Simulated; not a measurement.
## Single-point calculation of W (part 1 of 2)

The run: single-point calculation of W (slab, 23 atoms in the cell). Method and program: DFT PBEsol, scalar-relativistic, plane waves, PAW, no spin polarisation.

The structure derives from an entry of the Crystallography Open Database. It belongs to a series of runs on one base structure; here: W vacancy. Figures and captions count atoms from 1; the log counts them from 0 in places.

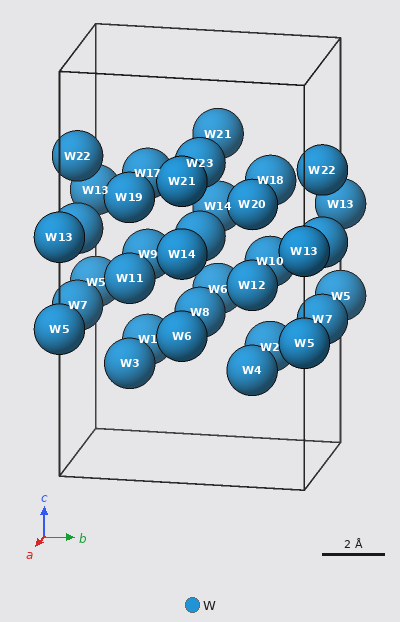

Fig. 1: The structure as given in the input (spheres-only view of the cell of the calculation, with the vacuum cut short, seen slightly off an axis; atoms are numbered from 1 in the order of the input).

## Input
```yaml
crystal:
  lattice:
    - [5.74170706, 0.0, 0.0]
    - [0.0, 8.12, 0.0]
    - [0.0, 0.0, 24.1771337544]
  atoms:
    - { symbol: W, position: [0.25, 0.25, 0.3515718648] }
    - { symbol: W, position: [0.25, 0.75, 0.3515718648] }
    - { symbol: W, position: [0.75, 0.25, 0.3515718648] }
    - { symbol: W, position: [0.75, 0.75, 0.3515718648] }
    - { symbol: W, position: [0.0, 0.0, 0.4109431168] }
    - { symbol: W, position: [0.0, 0.5, 0.4109431168] }
    - { symbol: W, position: [0.5, 0.0, 0.4109431168] }
    - { symbol: W, position: [0.5, 0.5, 0.4109431168] }
    - { symbol: W, position: [0.25, 0.25, 0.4703143688] }
    - { symbol: W, position: [0.25, 0.75, 0.4703143688] }
    - { symbol: W, position: [0.75, 0.25, 0.4703143688] }
    - { symbol: W, position: [0.75, 0.75, 0.4703143688] }
    - { symbol: W, position: [0.0, 0.0, 0.5393766269] }
    - { symbol: W, position: [0.0, 0.5, 0.5257289243] }
    - { symbol: W, position: [0.5, 0.0, 0.5187824557] }
    - { symbol: W, position: [0.5, 0.5, 0.5172248282] }
    - { symbol: W, position: [0.2481670686, 0.2489576756, 0.5833664285] }
    - { symbol: W, position: [0.2481670686, 0.7510423244, 0.5833664285] }
    - { symbol: W, position: [0.7518329314, 0.2489576756, 0.5833664285] }
    - { symbol: W, position: [0.7518329314, 0.7510423244, 0.5833664285] }
    - { symbol: W, position: [0.0, 0.5, 0.6273127768] }
    - { symbol: W, position: [0.5, 0.0, 0.6197200231] }
    - { symbol: W, position: [0.5, 0.5, 0.6199602238] }
basis:
  ecutwfc: 420.0
  fft_grid_basis: typed
kpoints:
  mp_grid: { grid: [10, 8, 1] }
hamiltonian:
  xc: pbesol
  pseudopotentials: { kind: paw }
scf:
  occupations: { method: gaussian, width: 0.1 }
output:
  forces: true
  eigenvalues: true
  band_densities:
    - { e_range: [-2.0, -1.0] }
    - { e_range: [-1.0, -0.5] }
    - { e_range: [-0.5, -0.25] }
    - { e_range: [-0.25, 0.0] }
    - { e_range: [0.0, 0.25] }
    - { e_range: [0.25, 0.5] }
    - { e_range: [0.5, 1.0] }
    - { e_range: [1.0, 1.5] }
  band_residual_tolerance: 1.0e-05
  write_potential: true
  elf: true
  write_density: true
  volumetric_format: npy
efield:
  axis: 3
  dipole_correction: true
  ramp_width: 0.04
checkpoint:
  read: start.run
  write: ck
  compress: false
  write_wavefunctions: false
  write_every: 100000
```

Run on 4 threads of AMD EPYC (Zen 5), 128 GiB of memory available, shared host.

Command:
```bash
dft run input.yaml --threads 4 --pin off --max-ram 8847MiB --backend cpu --events-out ev --progress --plain --runs-dir out
```

## Output
```
Engine: dft, x86_64-unknown-linux-gnu
Pseudopotentials: kind: paw
Pseudopotential: W, paw, valence charge 14, recommended cutoff 420 eV (normal), W.paw
Functional definition: PBEsol
  exchange = pbesol_x
  correlation = pbesol_c
Crystal: 23 atoms, lattice volume = 1127.202 Å³
Basis set: ecut = 420 eV, 22093 PW (Γ), exchange–correlation on 80×120×324 points (8 copies of the dense FFT grid, shifted against one another)
Bands: 194, of which v1, the nominal top of the filled ones, is band 161 counted from 1 (160 counted from 0)
Symmetry: 4 space group operations
Space group: Pmm2 (ITA 25), of the structure as read, at distance tolerance 1.0e-4 Å
k-points: 30 of 80
Non-local potential: W, projectors of the file, l = 0: 3, l = 1: 2, l = 2: 2, l = 3: 1
PAW form: soft (Blöchl's): semilocal exchange-correlation on the pseudo side does not see the compensation charge
PAW frozen core: W, regenerated for the run's functional, and the local potential with it (the file was generated under x = pbe(κ = 0.804, μ = 0.2195149727645171), c = pbe(β = 0.06672455060314922))
PAW one-centre angular grid: W, 590 points (default); XC on 64 Gauss nodes
Initial density: read from a saved state, or passed on in memory by an earlier SCF of this step, an earlier step, the calling program or the single point that the run made first
Stability of the state it starts from, as read at its close in the unpolarized treatment: not read negative (Ritz values of 1 − χ₀K, real part plus size of imaginary part, from 1.0 to 1.3, by its mixing steps under the symmetry group of the SCF that read it)
Initial wavefunctions: pseudopotential atomic-orbital guess
Functional: x = pbesol(κ = 0.804, μ = 0.12345679012345678), c = pbesol(β = 0.046)
iter 1 solved again at ethr=5.53e-6 eV; its pass at ethr=3.10e-3 eV (dr2=1.78e-2 eV) is discarded
SCF iter   1: F=—  HF=-235870.293381 eV  |F-HF|=—  |Δ(HF+E_count)|=         —  Δρ=6.61e-4  dr2=2.58e-2  ethr=5.53e-6  p=-0.008 e·Å  D=-1.21e-3 V/Å  ΔV_dip=0.03 eV  dr2_dipole=3.36e-3  V_vac-E_F(+/−)=4.28/4.25 eV  ⟨swp⟩=4.1  Hψ=42540  notcnv=0
efield: sawtooth ramp at fractional position 0.9800 (handed on by an earlier solve), width 0.0400; the density the first Hamiltonian is built on has a dipole p = -0.008 e·Å; the dipole correction subtracts the counter field D = -1.21e-3 V/Å, which shifts the + side's vacuum level by +0.03 eV against the − side's; the planar-averaged density in the ramp window peaks in size at 7.2e-7 e/Å³
eigensolver tolerance schedule calibrated: the retry pair's looser diagonalisation under-reported the residual by θ = 0.31 (0.11/decade); ethr = c·dr2/N_el runs at the constant in force after the calibration composes with the one it found (an armed cap, an earlier calibration), c = 7.9e-2
preconditioner: auto → LDOS  [metal: Δε(μ)=0.012 eV  Ē_g=4.038 eV  σ=0.100 eV  W_gap=0.07  n_scr=196 (ndim 8)  ℏωp=13.0 eV  f_vac=0.583  D(μ)=23.22/eV (n_scr^D=140)  β→1.0]
SCF iter   2: F=—  HF=-235870.291598 eV  |F-HF|=—  |Δ(HF+E_count)|=   1.78e-3  Δρ=2.56e-4  dr2=1.83e-3  ethr=5.53e-6  p=-0.006 e·Å  D=-8.89e-4 V/Å  ΔV_dip=0.02 eV  dr2_dipole=1.24e-4  V_vac-E_F(+/−)=4.26/4.24 eV  ⟨swp⟩=2.0  Hψ=6495  notcnv=0
SCF iter   3: F=—  HF=-235870.291657 eV  |F-HF|=—  |Δ(HF+E_count)|=   5.90e-5  Δρ=8.87e-5  dr2=3.12e-4  ethr=4.52e-7  p=-0.006 e·Å  D=-9.09e-4 V/Å  ΔV_dip=0.02 eV  dr2_dipole=8.79e-6  V_vac-E_F(+/−)=4.26/4.24 eV  ⟨swp⟩=2.0  Hψ=7726  notcnv=0
SCF iter   4: F=—  HF=-235870.291651 eV  |F-HF|=—  |Δ(HF+E_count)|=   6.44e-6  Δρ=3.02e-5  dr2=1.05e-5  ethr=7.70e-8  p=-0.005 e·Å  D=-8.37e-4 V/Å  ΔV_dip=0.02 eV  dr2_dipole=2.04e-7  V_vac-E_F(+/−)=4.26/4.24 eV  ⟨swp⟩=2.1  Hψ=8032  notcnv=0
SCF iter   5: F=—  HF=-235870.291746 eV  |F-HF|=—  |Δ(HF+E_count)|=   9.52e-5  Δρ=1.53e-5  dr2=5.27e-6  ethr=2.58e-9  p=-0.005 e·Å  D=-8.07e-4 V/Å  ΔV_dip=0.02 eV  dr2_dipole=2.13e-8  V_vac-E_F(+/−)=4.26/4.24 eV  ⟨swp⟩=3.0  Hψ=11763  notcnv=0
SCF iter   6: F=—  HF=-235870.291747 eV  |F-HF|=—  |Δ(HF+E_count)|=   6.93e-7  Δρ=4.86e-6  dr2=4.59e-7  ethr=1.30e-9  p=-0.005 e·Å  D=-7.88e-4 V/Å  ΔV_dip=0.02 eV  dr2_dipole=5.97e-12  V_vac-E_F(+/−)=4.26/4.24 eV  ⟨swp⟩=2.2  Hψ=8450  notcnv=0
SCF iter   7: F=-235870.291747 eV  HF=-235870.291747 eV  |F-HF|=1.65e-7  |Δ(HF+E_count)|=   2.79e-7  Δρ=1.64e-6  dr2=2.37e-8  ethr=2.47e-11  p=-0.005 e·Å  D=-7.83e-4 V/Å  ΔV_dip=0.02 eV  dr2_dipole=3.88e-11  V_vac-E_F(+/−)=4.26/4.24 eV  ⟨swp⟩=24.7  Hψ=55680  notcnv=0
SCF 1 converged in 7 iterations: F = -235870.291747 eV  dr2 = 2.37e-8
  greatest PAW one-centre occupation: 1.000 electrons in one spin orbital (limit 2), on the W atom at site 4 (counted from 0), in its partial waves of l = 0
```

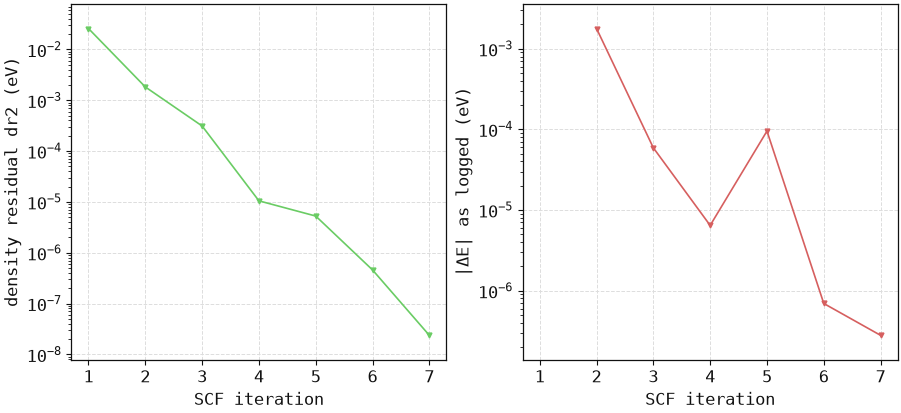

Fig. 2: Convergence of the self-consistent field: density residual dr2 and size of the energy change against the SCF iteration. The residual falls at every step.

```
NSCF: frozen V_eff on 30 k-points
efield: sawtooth ramp at fractional position 0.9800 (kept from the solve that this one continues, or follows in the run), width 0.0400; the density the first Hamiltonian is built on has a dipole p = -0.005 e·Å; the dipole correction subtracts the counter field D = -7.83e-4 V/Å, which shifts the + side's vacuum level by +0.02 eV against the − side's; the planar-averaged density in the ramp window peaks in size at 7.2e-7 e/Å³
WARN: The input density's exchange-correlation potential varies sharply where the density is thin. Do not read a vacuum level from v_tot or v_xc, or from such a field of the output density. On a cell that repeats whose density bears no net charge and no dipole along the vacuum's axis use v_es (v_loc + v_h of the components); under efield.dipole_correction with no amplitude use v_es + v_field, which holds any external_charges[].barrier, or the levels of the report's work_function block, which leave it out; under a non-zero efield.amplitude the vacuum is tilted and has no level; on a cell that repeats and bears such a dipole with no correction it is tilted too, and efield.dipole_correction with no amplitude gives each side of its ramp a level where efield: is served; in a cell that repeats whose density bears a net charge (total_charge, or a fill off its count) it is curved and has none; of a slab under crystal.periodic whose density bears no net charge use v_es, which has a level on each side, short of where the two are joined; of another it falls or rises all the way out and has none; of a slab beside external_charges read slab_vacuum_level instead, which it has where they leave it neutral. The grid or the basis barely resolves most such structure, and the values can differ between equally converged runs; as a rule a tighter scf.convergence.dr2_threshold does not remove it. Where the density itself ripples (under the LDA too) a higher basis.ecutwfc lessens it. The files hold the spikes' plane waves up to the density's cutoff. Files: v_tot and the like, and their columns of v_z.tsv (output.write_potential); v_xc and the like, and their columns of v_comp_z.tsv (output.write_potential_components); where files of the output density stand in their place, no point of their own thin density is over the threshold below, and this is of outcome.potential() and, of a run that writes arrays (npy), the arrays of these names. Measured: with its Gaussian average of σ = 0.25 Å subtracted twice, the exchange-correlation potential is over 0.1 eV at 293 of the grid points where the equally averaged density (valence and model cores) is under 1e-3 e/Å³, and 0.145 eV at the most among them, at an averaged density of 5.8e-7 e/Å³. See output.write_potential in the manual, Limitations
SCF converged after 7 iterations
Free energy (F): -235870.291747 eV
Harris-Foulkes:  -235870.291747 eV  (|F-HF|=1.65e-7)
Internal energy: -235870.176294 eV  (E = F + TS)
E sigma→0 (E₀):  -235870.234021 eV
Entropy (-TS):   -0.115453 eV (-5.020 meV/atom)
Fermi energy:    4.355398 eV
Dipole field:    D = -0.000780 V/Å  (p = -0.004858 e·Å, saw-weighted, corrected)
Work function:   Φ+ = 4.2618 eV   Φ− = 4.2430 eV
Levels:          The Fermi level and band energies are counted from a zero that moves with the ramp; work functions are not
--- Per-component energies (eV) ---
  E_band       = -7583.023429
  E_kinetic    = 10300.706618
  E_local      = -385509.368418  (includes V_loc(G=0)·N_el)
  E_nonlocal   = 102.076064
  E_hartree    = 187943.243324
  E_xc         = -6060.441600
  E_vxc        = -5437.429413  (∫ρ·V_xc dr)
  E_paw        = -194032.284249  (= ΣΔE_a)
  E_vpaw       = -2925.419853  (= ΣTr[D̂ρ^β])
  E_aug_tail   = -0.001399  (compensation charges beyond the density's cutoff)
  E_efield     = 0.000002  (sawtooth field / dipole correction)
  E_vefield    = -0.070508  (∫n·V_field dr)
  E_ewald      = 151380.792143
  E_core_change = 5.101220  (= ΣΔE_core)
  E_smearing   = -0.115453  (= −TS)
  E_closure    = 0.000000  (closes the sum)
  Σ components = -235870.291747   (vs F -235870.291747, Δ=0.00e0)
--- Forces (eV/Å), atoms counted from 1 ---
  atom   1  W     -0.08314756     0.00802345     2.57775008
  atom   2  W     -0.08314756    -0.00802345     2.57775008
  atom   3  W      0.08314756     0.00802345     2.57775008
  atom   4  W      0.08314756    -0.00802345     2.57775008
  atom   5  W      0.00000000     0.00000000    -0.49602383
  atom   6  W      0.00000000     0.00000000    -1.72370949
  atom   7  W      0.00000000     0.00000000    -2.76072952
  atom   8  W      0.00000000     0.00000000    -3.24036201
  atom   9  W     -0.73069007    -0.56374644    -0.51241081
  atom  10  W     -0.73069007     0.56374644    -0.51241081
  atom  11  W      0.73069007    -0.56374644    -0.51241081
  atom  12  W      0.73069007     0.56374644    -0.51241081
  atom  13  W      0.00000000     0.00000000     0.03262679
  atom  14  W      0.00000000     0.00000000    -0.02213174
  atom  15  W      0.00000000     0.00000000     0.03363275
  atom  16  W      0.00000000     0.00000000     0.00803667
  atom  17  W      0.00759954    -0.01203598    -0.01776768
  atom  18  W      0.00759954     0.01203598    -0.01776768
  atom  19  W     -0.00759954    -0.01203598    -0.01776768
  atom  20  W     -0.00759954     0.01203598    -0.01776768
  atom  21  W      0.00000000     0.00000000     0.02866721
  atom  22  W      0.00000000     0.00000000     0.05589142
  atom  23  W      0.00000000     0.00000000    -0.10622680
  max |Σ_I F_I| component: 4.22e-5 eV/Å
--- Band table (eV; the first three rows and the last of 30) ---
  k-point 0: bands = ["-69.5367", "-69.5301", "-69.4986", "-69.4984", "-69.4066", "-69.3749", "-69.3349", "-69.2989", "-69.2863", "-69.2804", "-69.2672", "-69.2251", "-69.2215", "-69.1920", "-69.1918", "-69.1819", "-69.1371", "-69.1037", "-69.1034", "-69.1014", "-69.0936", "-69.0662", "-69.0349", "-34.4257", "-34.2971", "-34.2024", "-34.1947", "-34.1739", "-34.1681", "-34.1327", "-34.0713", "-34.0485", "-34.0351", "-33.9969", "-33.9509", "-33.9292", "-33.9180", "-33.9009", "-33.8918", "-33.8516",
      "-33.8494", "-33.8005", "-33.7829", "-33.7748", "-33.7268", "-33.7252", "-33.7136", "-33.6925", "-33.6723", "-33.6576", "-33.5899", "-33.5737", "-33.5554", "-33.5480", "-33.5460", "-33.5368", "-33.5111", "-33.4933", "-33.4611", "-33.4554", "-33.4522", "-33.4212", "-33.4204", "-33.3997", "-33.3875", "-33.3601", "-33.3229", "-33.3200", "-33.3098", "-33.2860", "-33.2600", "-33.2581", "-33.2286", "-33.2255", "-33.1907", "-33.1888", "-33.1700", "-33.1685", "-33.1386", "-33.1172",
      "-33.1043", "-33.0931", "-33.0922", "-33.0256", "-33.0077", "-32.9763", "-32.9567", "-32.9117", "-32.8902", "-32.8813", "-32.8519", "-32.8273", "-4.1762", "-2.4898", "-1.5622", "-1.4424", "-1.2531", "-1.1684", "-1.0631", "-1.0298", "-0.9069", "-0.8522", "-0.8392", "-0.5732", "-0.2975", "-0.1516", "-0.0674", "0.0274", "0.0422", "0.0506", "0.3457", "0.4736", "0.5720", "0.6736", "0.7036", "0.8091", "1.0191", "1.1878", "1.2132", "1.3000",
      "1.4120", "1.4411", "1.6551", "1.7091", "1.9600", "2.0049", "2.0411", "2.0863", "2.1211", "2.1396", "2.4279", "2.4566", "2.5125", "2.5303", "2.5544", "2.5584", "2.6271", "2.6585", "2.6739", "3.0320", "3.1230", "3.1673", "3.3264", "3.3613", "3.3913", "3.3996", "3.4621", "3.4792", "3.5172", "3.5336", "3.6078", "3.6859", "3.8164", "3.8172", "3.9335", "3.9844", "4.2642", "4.3378", "4.3510", "4.3757",
      "4.4515", "4.4678", "4.5840", "4.6576", "4.7733", "4.7834", "4.8963", "4.9627", "5.0809", "5.1871", "5.2690", "5.4843", "5.4917", "5.5589", "5.6096", "5.7342", "5.8233", "5.8818", "5.9153", "5.9450", "6.0576", "6.0832", "6.2967", "6.3114", "6.4038", "6.5538", "6.6706", "6.6885", "6.7391", "6.9275", "6.9519", "6.9603", "7.0205", "7.3765"]
```

Cost: the run behind this (23 atoms in its input) took 4.3 min of wall time on 4 threads of AMD EPYC 9R45 (Zen 5). The machine was shared, so the time is rough. The program was a development build.
